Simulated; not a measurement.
# Which phonons couple to the electrons of Pb

Lead (Pb, space group Fm3̄m, No. 225), with a = 5.031 Å. Computed with PBE: phonons by linear response on 6 × 6 × 6 wavevectors and couplings interpolated to a 36 × 36 × 36 mesh, at the computed lattice constants.

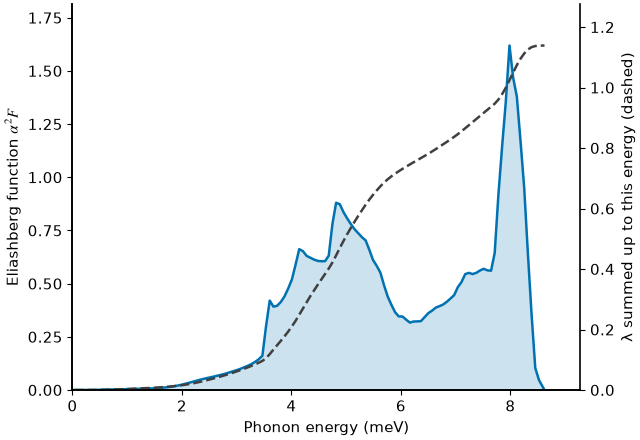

α²F counts the phonons at each energy, weighted by how strongly they scatter electrons at the Fermi level; λ is twice the integral of α²F(ω)/ω. The dashed line ends at λ = 1.14. Phonons under 5.2 meV supply half of it. The logarithmic mean of the phonon energies, weighted by the coupling, is 5.2 meV. With μ* = 0.1 for the Coulomb repulsion the Allen–Dynes formula turns these numbers into a superconducting transition near 5.4 K, an estimate that depends strongly on λ and μ*. The measured transition lies at 7.2 K. The density of states at the Fermi level is 0.26 per eV, spin and cell.

Spin–orbit coupling is left out; with Pb in the crystal it can change these values noticeably.

Run time: 2.4 min on 1 × NVIDIA GB200 (shared by up to 2 runs) with 16 threads of Arm Neoverse V2, shared host (DFPT phonons and electron-phonon coupling, PBE, Pb, 1 atom, k-mesh 18×18×18, cutoff 420 eV, q-mesh 6×6×6, dense mesh 36×36×36).
